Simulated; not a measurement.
**BP (F-43m):H_i (antibonding, by P), thermodynamic levels from a 54-atom cell**

Charge states of H_i (antibonding, by P) in BP (F-43m), set against the band edges. Model: a cell of 54 host atoms with 1 H put in.

Calculated with an electronic-structure code; place-levels on r2SCAN runs: charge-transition levels and formation energies with image-charge correction and potential alignment at the atomic sites; PAW set soft_1.

### Step 1. The structure

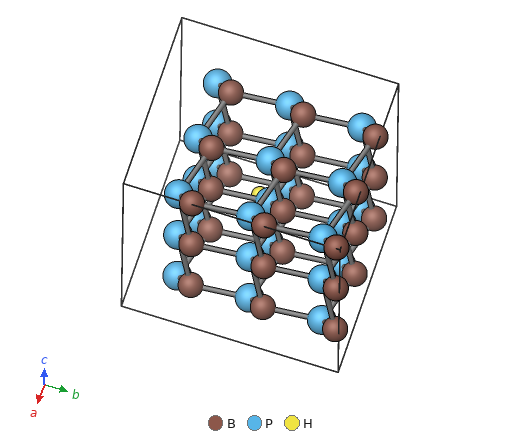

The starting structure, seen from a free direction (boron brown, phosphorus blue, hydrogen yellow).

The cell holds 55 atoms: 27 B, 27 P and 1 H. Cell: a = 9.912 Å, b = 9.912 Å, c = 9.912 Å, α = 60.0°, β = 60.0°, γ = 60.0°. It derives from BP (space group F-43m). Nearest the centre at fractional (0.189, 0.523, 0.523): H55 at 0.00 Å, P10 at 1.47 Å, B17 at 2.07 Å, B29 at 2.07 Å, B33 at 2.07 Å, P46 at 2.27 Å, P8 at 2.27 Å, P4 at 2.27 Å.

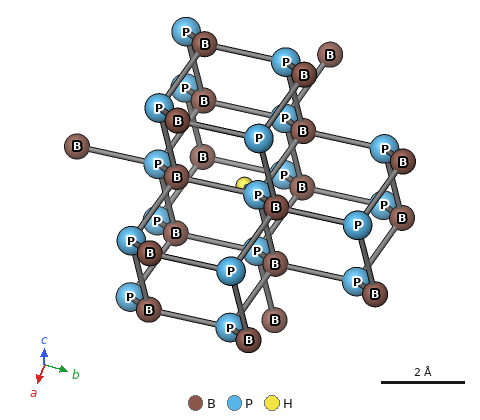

The atoms within 5 Å of the centre.

As a file:

```xyz
55
Lattice="0.0000 7.0087 7.0087 7.0087 0.0000 7.0087 7.0087 7.0087 0.0000" Properties=species:S:1:pos:R:3 pbc="T T T"
B     0.0000    0.0000    0.0000
P     3.5043    3.5043    3.5043
B     2.3362    2.3362    0.0000
P     5.8406    5.8406    3.5043
B     4.6725    4.6725    0.0000
P     8.1768    8.1768    3.5043
B     2.3362    0.0000    2.3362
P     5.8406    3.5043    5.8406
B     4.6725    2.3362    2.3362
P     8.1768    5.8406    5.8406
B     7.0087    4.6725    2.3362
P    10.5130    8.1768    5.8406
B     4.6725    0.0000    4.6725
P     8.1768    3.5043    8.1768
B     7.0087    2.3362    4.6725
P    10.5130    5.8406    8.1768
B     9.3449    4.6725    4.6725
P    12.8493    8.1768    8.1768
B     0.0000    2.3362    2.3362
P     3.5043    5.8406    5.8406
B     2.3362    4.6725    2.3362
P     5.8406    8.1768    5.8406
B     4.6725    7.0087    2.3362
P     8.1768   10.5130    5.8406
B     2.3362    2.3362    4.6725
P     5.8406    5.8406    8.1768
B     4.6725    4.6725    4.6725
P     8.1768    8.1768    8.1768
B     7.0087    7.0087    4.6725
P    10.5130   10.5130    8.1768
B     4.6725    2.3362    7.0087
P     8.1768    5.8406   10.5130
B     7.0087    4.6725    7.0087
P    10.5130    8.1768   10.5130
B     9.3449    7.0087    7.0087
P    12.8493   10.5130   10.5130
B     0.0000    4.6725    4.6725
P     3.5043    8.1768    8.1768
B     2.3362    7.0087    4.6725
P     5.8406   10.5130    8.1768
B     4.6725    9.3449    4.6725
P     8.1768   12.8493    8.1768
B     2.3362    4.6725    7.0087
P     5.8406    8.1768   10.5130
B     4.6725    7.0087    7.0087
P     8.1768   10.5130   10.5130
B     7.0087    9.3449    7.0087
P    10.5130   12.8493   10.5130
B     4.6725    4.6725    9.3449
P     8.1768    8.1768   12.8493
B     7.0087    7.0087    9.3449
P    10.5130   10.5130   12.8493
B     9.3449    9.3449    9.3449
P    12.8493   12.8493   12.8493
H     7.3256    4.9894    4.9894
```

Known beforehand: the electronic dielectric constant, 9.31, and the static one, 9.42, computed on the host (DFPT, PBEsol, on the r2SCAN cell), and a cell off the functional's own equilibrium shifts the ionic part.

The relaxed host is scaled by +3.0 % along all axes; the dielectric constants are those of the unstrained host.

The cell's shortest repeat is 9.9 Å.

### Step 2. What was run first

A transition level is the Fermi level at which two charge states cost the same, so each charge needs its own total energy, at its own relaxed structure.

Each atom starts 0.05 Å or so off its site in a random direction: a symmetric start keeps its symmetry, and would miss off-centre moves and Jahn–Teller distortions. Forces are taken on a 2×2×2 shifted mesh. The cell holds 1 electron more than the neutral one, with a uniform background that keeps it neutral on the whole.

The sampling was tested on the host first: at the k-points planned (1x1x1 shifted 0.25 0.25 0.25) its energy lies 0.141 eV an atom from the dense-mesh value, so the final energies take a denser sampling.

One of the inputs; charge, spin and start change from state to state.

qm1.relax/input.yaml

```yaml
crystal:
  lattice:
    - [0.0, 2.33623097, 2.33623097]
    - [2.33623097, 0.0, 2.33623097]
    - [2.33623097, 2.33623097, 0.0]
  atoms:
    - { symbol: B, position: [0.0, 0.0, 0.0] }
    - { symbol: P, position: [0.75, 0.75, 0.75] }
  supercell: [3, 3, 3]
  defects:
    - { interstitial: { symbol: H, position: [0.189277, 0.522611, 0.522611] } }
total_charge: -1
basis:
  ecutwfc: 500
  xc_grid: 2
hamiltonian:
  xc: r2scan
  pseudopotentials: { kind: paw, paw: { folder: soft_1 } }
kpoints:
  mp_grid: { grid: [2, 2, 2], shift: [0.5, 0.5, 0.5] }
scf:
  occupations: { method: fixed }
  max_iter: 80
output:
  forces: true
  charged_corrections: { epsilon: 9.31, static_epsilon: 9.42 }
relax:
  f_tol: 0.02
  max_steps: 80
  random_displacement: { amplitude: 0.05, seed: 3115 }
checkpoint:
  write: "../qm1.relax.run"
  compress: false
  write_wavefunctions: true
  write_every: 100000
```

Run with:

```
$ dft run input.yaml --threads 4 --pin off --max-ram 7536MiB --backend cpu --events-out ev --progress --plain --runs-dir out
```

The run of this state that the levels use, under r2SCAN:

qm1.point/input.yaml

```yaml
crystal:
  checkpoint: "../qm1.relax.run"
  host: checkpoint
total_charge: -1
basis:
  ecutwfc: 500
  xc_grid: 2
hamiltonian:
  xc: r2scan
  pseudopotentials: { kind: paw, paw: { folder: soft_1 } }
kpoints:
  mp_grid: { grid: [2, 2, 2], shift: [0.5, 0.5, 0.5] }
scf:
  occupations: { method: fixed }
  max_iter: 80
output:
  forces: true
  eigenvalues: true
  charged_corrections:
    epsilon: 9.31
    static_epsilon: 9.42
    defect_position: [0.189277, 0.522611, 0.522611]
  eigenstates: { localisation: true }
  populations: true
  band_densities: [{ bands: [v1, v1] }, { bands: [c1, c1] }]
  write_density: true
  write_potential: true
  volumetric_format: npy
  elf: true
checkpoint:
  read: "../qm1.relax.run"
  write: "../qm1.point.run"
  compress: false
  write_wavefunctions: false
  write_every: 100000
```

Relaxations under r2SCAN at a 2×2×2 shifted mesh; times on 4 threads of Intel Xeon 6975P-C (Granite Rapids), shared host:

| charge | moment (μB) | occupations | outcome | steps | largest displacement against the far atoms (Å) | time |
| --- | --- | --- | --- | --- | --- | --- |
| −1 | 0 | fixed | converged | 7 | 0.57 | 69 s |
| 0 | 1 | fixed | converged | 6 | 0.27 | 2.7 min |
| +1 | 0 | fixed | converged | 12 | 1.35 | 1.7 min |
| +1 | 2 | fixed | converged | 12 | 0.37 | 4.3 min |

Single points under r2SCAN at a 2×2×2 shifted mesh; times on 4 threads of Intel Xeon 6975P-C (Granite Rapids), shared host:

| charge | moment (μB) | occupations | outcome | time |
| --- | --- | --- | --- | --- |
| −1 | 0 | fixed | converged | 11 s |
| 0 | 1 | fixed | converged | 33 s |
| +1 | 0 | fixed | converged | 11 s |
| +1 | 2 | fixed | converged | 24 s |

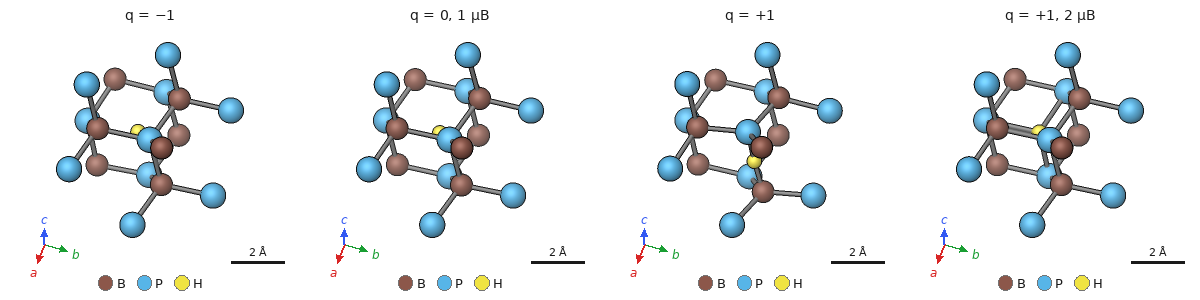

The structures near the centre after relaxation with r2SCAN, by charge.

Distances (Å) from H55 to the nearest atoms after relaxation with r2SCAN:

| charge | moment (μB) | 1. | 2. | 3. | 4. | 5. | 6. |
| --- | --- | --- | --- | --- | --- | --- | --- |
| −1 | 0 | P 1.96 | P 1.96 | P 1.97 | P 2.00 | B 2.35 | B 2.35 |
| 0 | 1 | P 1.68 | P 2.15 | P 2.15 | P 2.15 | B 2.23 | B 2.23 |
| +1 | 0 | B 1.33 | P 1.47 | P 2.43 | B 2.61 | B 2.61 | P 2.62 |
| +1 | 2 | P 1.83 | P 2.08 | P 2.10 | P 2.10 | B 2.26 | B 2.27 |

### Step 3. place-levels, r2SCAN

A charged cell interacts with its images and the background, and its potential has another zero than the host's. place-levels removes the first by a point-charge model, screened by the static dielectric constant since the ions have relaxed around the charge, and the second by comparing potentials at atoms far from the defect.

The host is a run of the defect-free crystal in the same cutoffs, grids and k-points, so that basis and sampling errors cancel in part in the differences. The host is run in a cell of 2 atoms on a matching mesh. Its band edges are searched through the zone by a band path, so the gap is smaller than, or equal to, that on the mesh. Chemical potentials are energies per atom of H (H2 molecule), run with the same functional and cutoff.

levels.point.yaml

```yaml
host:
  run: host.point.run
states: [qm1.point.run, q0_M1.point.run, qp1.point.run, qp1_M2.point.run]
geometry_from:
  qm1.point.run: qm1.relax.run
  q0_M1.point.run: q0_M1.relax.run
  qp1.point.run: qp1.relax.run
  qp1_M2.point.run: qp1_M2.relax.run
  host.point.run: host.relax.run
chemical_potentials:
  H:
    energy: -15.945394
    dataset: "<sha256 of the dataset>"
epsilon: 9.31
static_epsilon: 9.42
vertical:
  - { from: qm1.point.run, to: qm1.point_neutral.run }
  - { from: qp1.point.run, to: qp1.point_neutral.run }
  - { from: qp1_M2.point.run, to: qp1_M2.point_neutral.run }
```

Run with:

```
$ dft place-levels levels.point.yaml -- --threads 4 --pin off --max-ram 7536MiB
```

Numbers of over 12 decimals in the logs are rounded to 6 here.

Output:

```text
[... repeated set-up lines and file paths are left out, and long positions are rounded to six places ...]
(+1/0) 1.287 eV above the valence edge, 0.238 eV under the conduction edge; not on the lower envelope
(0/-1) 0.808 eV above the valence edge, 0.717 eV under the conduction edge; not on the lower envelope
(+1/-1) 1.047 eV above the valence edge, 0.478 eV under the conduction edge: charges between them are lowest nowhere
formation energy of charge +1: +1.484 eV with the Fermi level at the valence edge
formation energy of charge 0: +2.771 eV with the Fermi level at the valence edge
formation energy of charge -1: +3.579 eV with the Fermi level at the valence edge
vertical -1 to 0: no energy, since no alignment is typed
  the change from vertical[0].from (qm1.point.run) to vertical[0].to (qm1.point_neutral.run): by its potential at epsilon 9.31 it stands at 0.209 0.543 0.543, with an rms radius of about 2.2 Å (1.2 1.2 1.2 Å across the planes of the cell's vectors); [...]
vertical +1 to 0: no energy, since no alignment is typed
  the change from vertical[1].from (qp1.point.run) to vertical[1].to (qp1.point_neutral.run): by its potential at epsilon 9.31 it stands at 0.279 0.611 0.560, with an rms radius of about 2.7 Å (0.8 0.8 2.4 Å across the planes of the cell's vectors); [...]
vertical +1 to 0: no energy, since no alignment is typed
  the change from vertical[2].from (qp1_M2.point.run) to vertical[2].to (qp1_M2.point_neutral.run): by its potential at epsilon 9.31 it is spread over the cell along a vector, with an rms radius of about 6.8 Å (3.9 3.9 3.9 Å across the planes of the cell's [...]
  edges by r2scan, gap 1.525 eV; the host is sampled to repeats of 19.82 Å
  the defect's cells are sampled to repeats of 19.82 Å, like sampling
  charge +1: -24770.6159 eV with its correction of +0.268 eV, at epsilon 9.42, aligned at sites: +0.0180 eV, mean over 15 atomic sites at or beyond 4.96 Å from the defect at [0.1893, 0.5226, 0.5226], with +0.000000 for the charge's moments and without [...]
  charge 0: +0.000 eV for its dipole among its images, +0.000 omitted
  charge -1: -24752.4215 eV with its correction of +0.202 eV, at epsilon 9.42, aligned at sites: +0.0484 eV, mean over 15 atomic sites at or beyond 4.96 Å from the defect at [0.1893, 0.5226, 0.5226], with +0.000000 for the charge's moments and without [...]
  charge +1: states[3] (qp1_M2.point.run) stands 1.845 eV higher, with a moment of 2.00 μB against 0.00
  of states[2] (qp1.point.run): how wide its charge is, is not read beside other atoms or cores, and a band state would take no correction. [...]
  of states[1] (q0_M1.point.run): stability_check_not_made
  of states[0] (qm1.point.run): its alignment with the host at atomic sites is doubtful: the mean over the far sites moves by +0.0557 eV from their farther parts to their nearer, more than 0.05 eV. [...]
  of states[3] (qp1_M2.point.run): it parts from the run at its places by a charge that spreads by about 3.9 Å along one vector (1.4 Å or more is wide), by its potential at epsilon 9.31, taken for that of held ions (one typed too small widens it), where the [...]
  of vertical[0].to (qm1.point_neutral.run): stability_check_not_made
  of vertical[1].from (qp1.point.run): its displacements don't fall off away from the defect: farther atoms stand 0.012 Å off the host's places. [...]
  of vertical[1].to (qp1.point_neutral.run): its displacements don't fall off away from the defect: farther atoms stand 0.012 Å off the host's places. [...]
  of vertical[2].from (qp1_M2.point.run): its moments are held at its close (magnetization.spin_locking), by a field of 0.094 eV a Bohr magneton, and its energy and levels are of the state that this holds: a run that lets them go can end lower; [...]
  of vertical[2].to (qp1_M2.point_neutral.run): stability_check_not_made
```

Run time: 0.3 s. Hardware: 4 threads of Intel Xeon 6975P-C (Granite Rapids), shared host.

Levels between the charges placed, in eV above the valence top:

|  | gap (eV) | (+1/0) | (0/−1) |
| --- | --- | --- | --- |
| r2SCAN | 1.53 | 1.29 | 0.81 |

Corrections by state:

| charge | moment (μB) | image terms and alignment (eV) | band filling (eV) | ε used | over the lowest of its charge, as the program ranks them, band filling apart (eV) |
| --- | --- | --- | --- | --- | --- |
| +1 | 0.0 | 0.268 | - | 9.42 | 0.000 |
| 0 | 1.0 | 0.000 | - | - | 0.000 |
| −1 | 0.0 | 0.202 | - | 9.42 | 0.000 |
| +1 | 2.0 | 0.150 | - | 9.42 | 1.845 |

The charged structures listed were also run neutral, and place-levels reads from each pair, by the potential or the spins, how wide the charge is by which they differ; that can be the carrier of either run.

| charge | rms radius (Å) | spread where it is widest against the cell (Å) | wide from (Å) | reading |
| --- | --- | --- | --- | --- |
| +1 | 2.7 | 2.42 | 1.40 | wide |
| −1 | 2.2 | 1.24 | 1.40 | narrow |

The neutral runs of these pairs need not share the spin of the lowest neutral state, and very wide values only mean spread over the cell.

From the program's caveats on the states, each cut to its opening words:

- charge +1: how wide its charge is, is not read beside other atoms or cores, and a band state would take no correction
- charge +1: its displacements don't fall off away from the defect: farther atoms stand 0.012 Å off the host's places
- charge 0 (1 μB), +1 (2 μB): flagged: stability check not made
- charge −1: its alignment with the host at atomic sites is doubtful: the mean over the far sites moves by +0.0557 eV from their farther parts to their nearer, more than [...]
- charge +1 (2 μB): it parts from the run at its places by a charge that spreads by about 3.9 Å along one vector (1.4 Å or more is wide), by its potential at epsilon 9.31, taken [...]
- charge +1 (2 μB): its moments are held at its close (magnetization.spin_locking), by a field of 0.094 eV a Bohr magneton, and its energy and levels are of the state that this [...]
- charge +1 (2 μB): filled levels lie above empty ones at the fixed electron count

The host's formation energy from the elements is -0.438 eV per atom at this strain; it sets how far the chemical potentials can move.

Limit set by the element alone; other compounds of these elements are not counted. Chemical potentials from the elements' reference states: B 0.00 eV, P -0.88 eV, H 0.00 eV. Formation energies (B-rich), with the Fermi level at the valence top and at the conduction bottom (gap 1.53 eV):

| charge | at valence top (eV) | at conduction bottom (eV) | correction included (eV) |
| --- | --- | --- | --- |
| +1 | 1.48 | 3.01 | 0.27 |
| 0 | 2.77 | 2.77 | 0.00 |
| −1 | 3.58 | 2.05 | 0.20 |

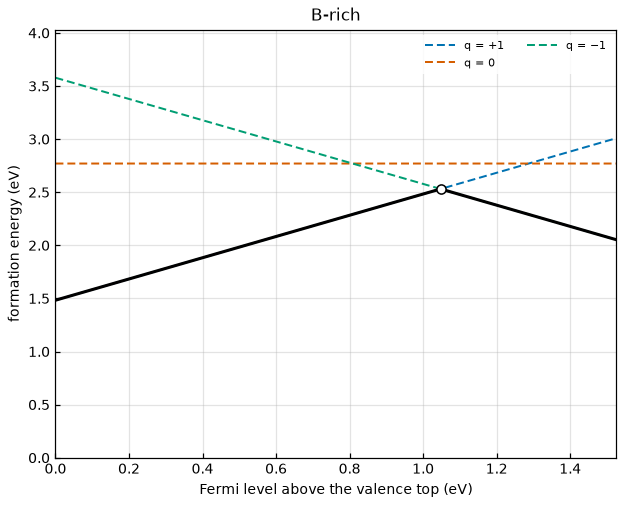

Formation energy against Fermi level; the thick line follows the lowest charge state and circles mark the transition levels.

Limit set by the element alone; other compounds of these elements are not counted. Chemical potentials from the elements' reference states: P 0.00 eV, B -0.88 eV, H 0.00 eV. Formation energies (P-rich), with the Fermi level at the valence top and at the conduction bottom (gap 1.53 eV):

| charge | at valence top (eV) | at conduction bottom (eV) | correction included (eV) |
| --- | --- | --- | --- |
| +1 | 1.48 | 3.01 | 0.27 |
| 0 | 2.77 | 2.77 | 0.00 |
| −1 | 3.58 | 2.05 | 0.20 |

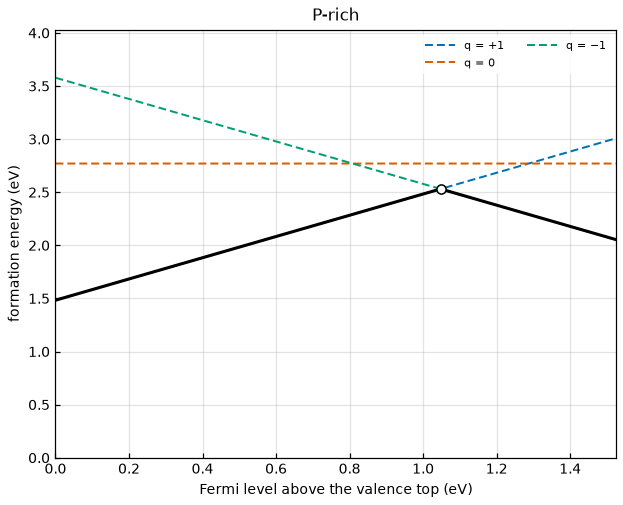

Formation energy against Fermi level; the thick line follows the lowest charge state and circles mark the transition levels.

### Step 4. Summary of results

```json
{
  "gap of the host": "1.53 eV (r2SCAN)",
  "level (plus 1/0)": "1.29 eV above the valence top, not a change between lowest states",
  "level (0/minus 1)": "0.81 eV above the valence top, not a change between lowest states",
  "level (plus 1/minus 1)": "1.05 eV above the valence top",
  "lowest of the charges placed, just above the valence top (0.02 eV)": "+1",
  "lowest of the charges placed, just below the conduction bottom (0.02 eV)": "−1",
  "lowest formation energy at mid-gap of the charges run, B-rich": "2.25 eV",
  "lowest formation energy at mid-gap of the charges run, P-rich": "2.25 eV",
  "standing of these levels": "doubtful, see below"
}
```

In words: Of the charges placed (−1, 0 and +1), the lowest changes at 1.05 eV (+1/−1) above the valence top, in a gap of 1.53 eV. A neutral run at a charged structure lies 0.46 eV below the neutral state placed. Unless it holds a band carrier, charge 0 isn't at its lowest here, and with that energy the steps would read (+1/0) 0.83 eV and (0/−1) 1.27 eV, which can change which charges are lowest. (+1/−1) passes over charge 0, which lies 0.24 eV above the two there; a lower structure or spin state of it, if missed, would change that. Charges above +1 and below −1 were not placed, so these runs say nothing of levels that involve them. States placed: +1 at 0 μB and 2 μB; 0 at 1 μB; −1 at 0 μB. Other spin states or structures, where not listed, weren't placed. At charge +1 the atom put in ends up to 1.3 Å from its starting place, so the name tells the start alone and the levels can join different sites. H is taken at its element; compounds, which aren't counted here, bound the chemical potentials and would shift these formation energies. The program doubts the alignment of potentials for at least one state, a sign that the cell is small. Limits: r2SCAN makes the gap too small and tends to spread out bound carriers.

[Logs are printed without paths, hosts, clocks, repeated set-up lines and the standing remarks that a program may print on its own settings, such as how far it seeks lower states.]

[Hosts, paths, dates, database ids (printed as entryN), source tags and the programs' standing remarks are cut or masked in the printed files.]

[Where a table of states has a column of steps, it counts the stored structures, which are thinned; the runs took as many ionic steps or more.]

[A defect's name tells the site on which it was built; relaxed atoms can leave that site.]

[For some hosts the program warned that the k-mesh of the response run may be too coarse for force constants and the static dielectric constant; such warnings are not shown here.]
